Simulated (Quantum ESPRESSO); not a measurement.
System: KI, space group Fm-3m.

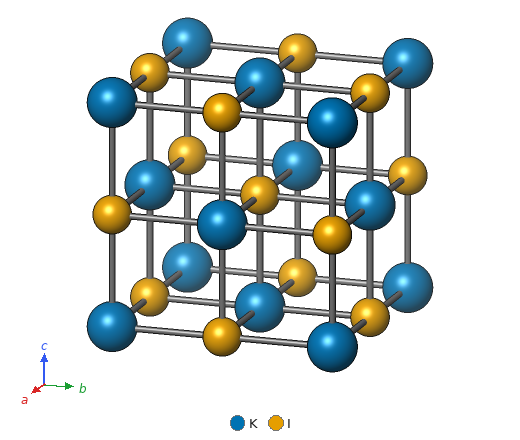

The structure (potassium blue, iodine orange). Some periodic images of atoms are drawn too.

```cif
data_structure
_symmetry_space_group_name_H-M 'P 1'
_symmetry_Int_Tables_number 1
_cell_length_a 4.8204
_cell_length_b 4.8204
_cell_length_c 4.8204
_cell_angle_alpha 60.000
_cell_angle_beta 60.000
_cell_angle_gamma 60.000
_cell_volume 79.20
loop_
_atom_site_label
_atom_site_type_symbol
_atom_site_fract_x
_atom_site_fract_y
_atom_site_fract_z
_atom_site_occupancy
K1 K 0.00000 0.00000 0.00000 1
I2 I 0.50000 0.50000 0.50000 1
```

Computed with Quantum ESPRESSO 7.5: DFT LDA, scalar-relativistic, plane waves, PseudoDojo norm-conserving pseudopotentials. Settings: cutoff 72 Ry, 6×6×6 k-mesh, fixed occupations, acoustic sum rule “simple”.

Degenerate modes summed, no LO-TO term.

Q: What does the calculation give for the infrared spectrum?

2 atoms give 3 optical modes at Γ; symmetry groups them and decides which can show, and 1 distinct line is stronger than 1 % of the strongest. The crystal has an inversion centre, so only odd (u) modes absorb infrared light. The infrared spectrum is led by the line at 115 cm⁻¹ (T1u).

Lines of the infrared spectrum (strongest = 100):

```tsv
position (cm⁻¹)	lines merged	label	IR intensity, relative
115	3	T1u	100
```

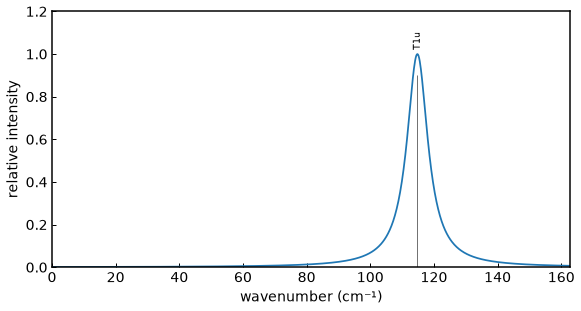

The infrared spectrum, broadened with Lorentzians of width 8 cm⁻¹; bars mark the lines.

Measured cost of this study's runs, whether or not they are used above (LDA, KI, 2 atoms, k-mesh 6×6×6, cutoff 72 Ry), on shared hosts:

| program | run | hardware | wall time |
| --- | --- | --- | --- |
| Quantum ESPRESSO's pw.x | SCF | 4 MPI ranks of Intel Xeon at 2.70GHz | 10 s |
| Quantum ESPRESSO's ph.x | phonons by linear response | 4 MPI ranks of Intel Xeon at 2.70GHz | 3 min |
| Quantum ESPRESSO's dynmat.x | zone-centre modes, IR and Raman | 1 thread of Intel Xeon at 2.70GHz | 0.72 s |

Each time is that of one step. Some steps read the files of earlier runs, which need not all be listed here.

[Host names and launcher messages were left out of these logs when they were recorded.]

[Logs are printed without paths, hosts, clocks, repeated set-up lines and the standing remarks that a program may print on its own settings, such as how far it seeks lower states.]

[Hosts, paths, dates, database ids (printed as entryN), source tags and the programs' standing remarks are cut or masked in the printed files.]
